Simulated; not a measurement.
# Birefringence of SnO₂

Cassiterite (SnO₂) in the tetragonal space group P4₂/mnm, a = 4.738 Å and c = 3.187 Å. The run used r²SCAN, from independent transitions between the bands, on a mesh of 6 × 6 × 8 k-points with the bands interpolated in between.

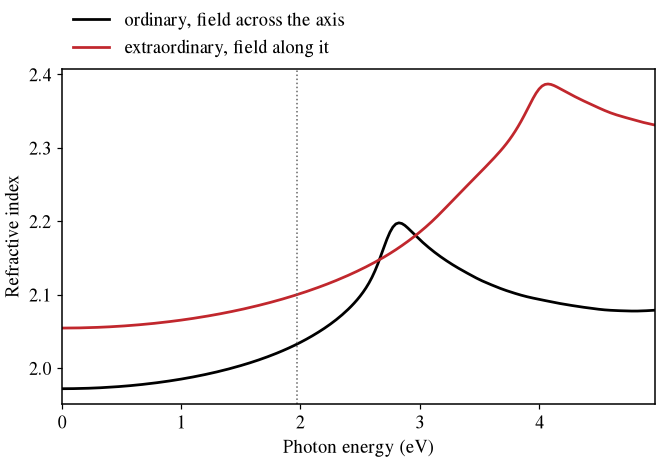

| photon energy (eV) | ordinary | extraordinary | difference |
| --- | --- | --- | --- |
| 0 | 1.972 | 2.054 | 0.082 |
| 1 | 1.985 | 2.065 | 0.080 |

In this calculation the crystal is optically positive below the gap: light polarised along the optic axis sees the higher index, and the difference far below the gap is 0.082. At 1.9 eV, just below the smallest vertical gap of 1.98 eV, it is 0.069. The dotted line marks that gap. Local fields are left out. They act differently on the two directions and can change the difference.

Excitons, which would raise the index near the gap, are left out. Since r²SCAN tends to underestimate gaps, a measured index is probably lower. Spin–orbit coupling, sizeable for Sn, isn't included.

Run time: 77 s on 4 threads of Intel Xeon at 2.50GHz (Skylake/Cascade Lake), shared host (SCF, optical response and bands, r2SCAN, SnO2, 6 atoms, k-mesh 5×5×7, cutoff 500 eV, dense mesh 6×6×8).
